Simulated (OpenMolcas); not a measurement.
## Ni³⁺: multiconfigurational calculation

System: Ni³⁺, among 5 point charges of −1.6 e at 1.9 Å, trigonal bipyramid (D3h), axial distortion 1.18, whose field is part of the energies.
Method: state-averaged SS-CASPT2, IPEA shift 0.25, imaginary shift 0.1 hartree, closed shells 3s 3p correlated, active space 7 electrons in the shell 3d, basis ANO-RCC-VDZP, DKH2 scalar Hamiltonian, spin-orbit coupling by RASSI with atomic mean-field integrals (OpenMolcas).

## Input
```
&GATEWAY
Coord
1

Ni 0.0 0.0 0.0
Basis=ANO-RCC-VDZP
Group=NoSym
NoMove
AngMom=0.0 0.0 0.0
AMFI
XField
5 Angstrom 0
1.900000 0.000000 0.000000 -1.600000
-0.950000 1.645448 0.000000 -1.600000
-0.950000 -1.645448 0.000000 -1.600000
0.000000 0.000000 2.242000 -1.600000
0.000000 0.000000 -2.242000 -1.600000
&SEWARD
&RASSCF
FileOrb=start.orb
Symmetry=1
Spin=4
nActEl=7 0 0
Inactive=9
Ras2=5
CIRoot=10 10 1
SDav=10
CIMx=300
Iter=120 100
PrWF=0.3
OrbListing=Nothing
MaxOrb=0
>>> COPY $Project.JobIph JOB001
&RASSCF
FileOrb=start.orb
Symmetry=1
Spin=2
nActEl=7 0 0
Inactive=9
Ras2=5
CIRoot=40 40 1
SDav=40
CIMx=300
Iter=120 100
PrWF=0.3
OrbListing=Nothing
MaxOrb=0
>>> COPY $Project.JobIph JOB002
&RASSI
NrOfJobIphs=2 10 40
1 2 3 4 5 6 7 8 9 10
1 2 3 4 5 6 7 8 9 10 11 12 13 14 15 16 17 18 19 20 21 22 23 24 25 26 27
28 29 30 31 32 33 34 35 36 37 38 39 40
IphNames
JOB001
JOB002
EJob
SpinOrbit
DIPRint=1.0
SOCoupling=1000.0
Subsets=2
Property=9
'ANGMOM' 1 'ANGMOM' 2 'ANGMOM' 3 'MLTPL  1' 1 'MLTPL  1' 2 'MLTPL  1' 3
'AMFI' 1 'AMFI' 2 'AMFI' 3
SOProperty=3
'ANGMOM' 1 'ANGMOM' 2 'ANGMOM' 3
>>> COPY JOB001 $Project.JobIph
&CASPT2
Multistate=10 1 2 3 4 5 6 7 8 9 10
NoMult
Frozen=5
IPEA=0.25
Imaginary=0.1
MaxIter=60
WThr=0.0 0.3 0.05
PrWF=0.5
NoMix
>>> COPY JOB002 $Project.JobIph
&CASPT2
Multistate=40 1 2 3 4 5 6 7 8 9 10 11 12 13 14 15 16 17 18 19 20 21 22
23 24 25 26 27 28 29 30 31 32 33 34 35 36 37 38 39 40
NoMult
Frozen=5
IPEA=0.25
Imaginary=0.1
MaxIter=60
WThr=0.0 0.3 0.05
PrWF=0.5
NoMix
```

The file start.orb holds starting orbitals from an earlier step. A driver script formed the levels outside the program, from RASSI's spin-orbit matrix and the CASPT2 energies (for multi-state variants, the effective Hamiltonian), averaged over the components of each term or state. The log and the time are those of the CASPT2 step.

Command:
```bash
OMP_NUM_THREADS=1 MOLCAS_MEM=1689 MOLCAS_PROJECT=a pymolcas a.inp > a.log  # once for each step of the input, in one work folder
```

## Output (extracts)
```
--- CASPT2 ---
Orbital specifications:
      -----------------------

      Symmetry species                           1
                                                 a
      Frozen orbitals                            5
      Inactive orbitals                          4
      Active orbitals                            5
      Secondary orbitals                        20
      Deleted orbitals                           0
      Number of basis functions                 34
Type of calculation                        SS-CASPT2
      Fock operator                              state-specific
      IPEA shift                                 0.25
      Real shift                                 0.00
      Imaginary shift                            0.10
      The input orbitals will be transformed to quasi-canonical
Reference energy:       -1523.2372893686
      E2 (Non-variational):      -0.3689362355
      Shift correction:          -0.0000830664
      E2 (Variational):          -0.3690193018
      Total energy:           -1523.6063086704
      Residual norm:              0.0000005196
      Reference weight:           0.95204
      Contributions to the CASPT2 correlation energy
      Active & Virtual Only:         -0.1473393833
      One Inactive Excited:          -0.1647282177
      Two Inactive Excited:          -0.0568686345
Reference energy:       -1523.2322394743
      E2 (Non-variational):      -0.3698469442
      Shift correction:          -0.0000845208
      E2 (Variational):          -0.3699314650
      Total energy:           -1523.6021709392
      Residual norm:              0.0000005336
      Reference weight:           0.95166
      Contributions to the CASPT2 correlation energy
      Active & Virtual Only:         -0.1477647076
      One Inactive Excited:          -0.1651324731
      Two Inactive Excited:          -0.0569497635
::    CASPT2 Root  1     Total energy:  -1523.60630867
::    CASPT2 Root  2     Total energy:  -1523.60217094
::    CASPT2 Root  3     Total energy:  -1523.60217088
::    CASPT2 Root  4     Total energy:  -1523.60282416
::    CASPT2 Root  5     Total energy:  -1523.60281563
::    CASPT2 Root  6     Total energy:  -1523.58919010
::    CASPT2 Root  7     Total energy:  -1523.58957108
::    CASPT2 Root  8     Total energy:  -1523.51701843
::    CASPT2 Root  9     Total energy:  -1523.51701761
::    CASPT2 Root 10     Total energy:  -1523.51015267
--- CASPT2 ---
Orbital specifications:
      -----------------------

      Symmetry species                           1
                                                 a
      Frozen orbitals                            5
      Inactive orbitals                          4
      Active orbitals                            5
      Secondary orbitals                        20
      Deleted orbitals                           0
      Number of basis functions                 34
Type of calculation                        SS-CASPT2
      Fock operator                              state-specific
      IPEA shift                                 0.25
      Real shift                                 0.00
      Imaginary shift                            0.10
      The input orbitals will be transformed to quasi-canonical
Reference energy:       -1523.1355156745
      E2 (Non-variational):      -0.3774414972
      Shift correction:          -0.0000855269
      E2 (Variational):          -0.3775270241
      Total energy:           -1523.5130426986
      Residual norm:              0.0000002333
      Reference weight:           0.95057
      Contributions to the CASPT2 correlation energy
      Active & Virtual Only:         -0.1497748650
      One Inactive Excited:          -0.1694242062
      Two Inactive Excited:          -0.0582424260
Reference energy:       -1523.1355156745
      E2 (Non-variational):      -0.3774423899
      Shift correction:          -0.0000854609
      E2 (Variational):          -0.3775278508
      Total energy:           -1523.5130435253
      Residual norm:              0.0000002338
      Reference weight:           0.95058
      Contributions to the CASPT2 correlation energy
      Active & Virtual Only:         -0.1498350694
      One Inactive Excited:          -0.1693852749
      Two Inactive Excited:          -0.0582220456
::    CASPT2 Root  1     Total energy:  -1523.51304270
::    CASPT2 Root  2     Total energy:  -1523.51304353
::    CASPT2 Root  3     Total energy:  -1523.51223046
::    CASPT2 Root  4     Total energy:  -1523.51223662
::    CASPT2 Root  5     Total energy:  -1523.51229371
::    CASPT2 Root  6     Total energy:  -1523.51227668
::    CASPT2 Root  7     Total energy:  -1523.51081190
::    CASPT2 Root  8     Total energy:  -1523.51081192
::    CASPT2 Root  9     Total energy:  -1523.51096495
::    CASPT2 Root 10     Total energy:  -1523.49409824
::    CASPT2 Root 11     Total energy:  -1523.47751125
::    CASPT2 Root 12     Total energy:  -1523.47750956
::    CASPT2 Root 13     Total energy:  -1523.47952935
::    CASPT2 Root 14     Total energy:  -1523.47953055
::    CASPT2 Root 15     Total energy:  -1523.47955188
::    CASPT2 Root 16     Total energy:  -1523.47953307
::    CASPT2 Root 17     Total energy:  -1523.49270772
::    CASPT2 Root 18     Total energy:  -1523.49269232
::    CASPT2 Root 19     Total energy:  -1523.47716087
::    CASPT2 Root 20     Total energy:  -1523.47717815
::    CASPT2 Root 21     Total energy:  -1523.47762719
::    CASPT2 Root 22     Total energy:  -1523.47762704
::    CASPT2 Root 23     Total energy:  -1523.47235677
::    CASPT2 Root 24     Total energy:  -1523.47982300
::    CASPT2 Root 25     Total energy:  -1523.47339084
::    CASPT2 Root 26     Total energy:  -1523.47339090
::    CASPT2 Root 27     Total energy:  -1523.47416747
::    CASPT2 Root 28     Total energy:  -1523.47416318
::    CASPT2 Root 29     Total energy:  -1523.39863877
::    CASPT2 Root 30     Total energy:  -1523.39862074
```

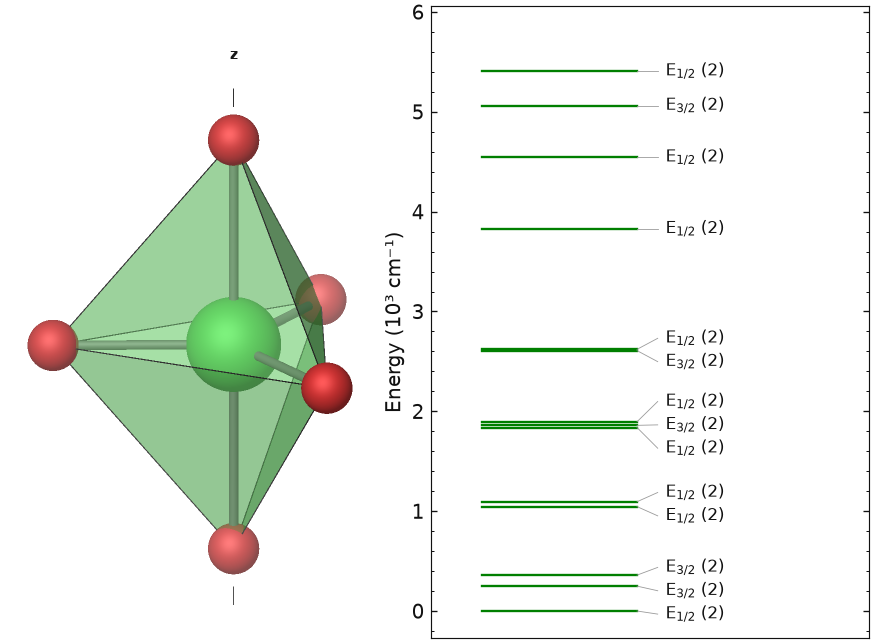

Figure 1. Ni³⁺ (3d⁷) among 5 point charges of −1.6 e at 1.9 Å, arranged as: trigonal bipyramid (D3h), axial distortion 1.18, with its levels. Labels give the representation in O, Td, D4 or D3 as the site allows (double group for half-integer spin) where it could be assigned and, in brackets, the degeneracy; spin-free states, where drawn, share the zero of the spin-orbit levels. The ground level is E₁/₂, a Kramers doublet, 100 % from states of spin multiplicity 4. Its principal g values are 1.79, 6.46 and 6.46, easy-plane. The next level lies at 249 cm⁻¹ (E₃/₂).

## Results in brief

| quantity | value |
| --- | --- |
| outcome | converged |
| energy of the lowest spin-free term | −1523.60631 hartree |
| energy of the lowest spin-orbit level | −1523.61011 hartree |
| CASPT2 correlation energy | −0.3690 hartree |
| largest spread among components of a term | 83.6 cm⁻¹ |
| lowest reference weight | 0.946 |
| hardware | 1 CPU thread, shared host |
| wall time | 2.5 s |

## Remarks

The components of ⁴E, which symmetry makes degenerate, are split by 84 cm⁻¹ in CASPT2. This is an artefact; the levels of such states rest on averages and are uncertain by about as much. To bear in mind: point charges lack covalency, field too small at true ligand charges; small active space favours high spin, ground spin may be wrong.
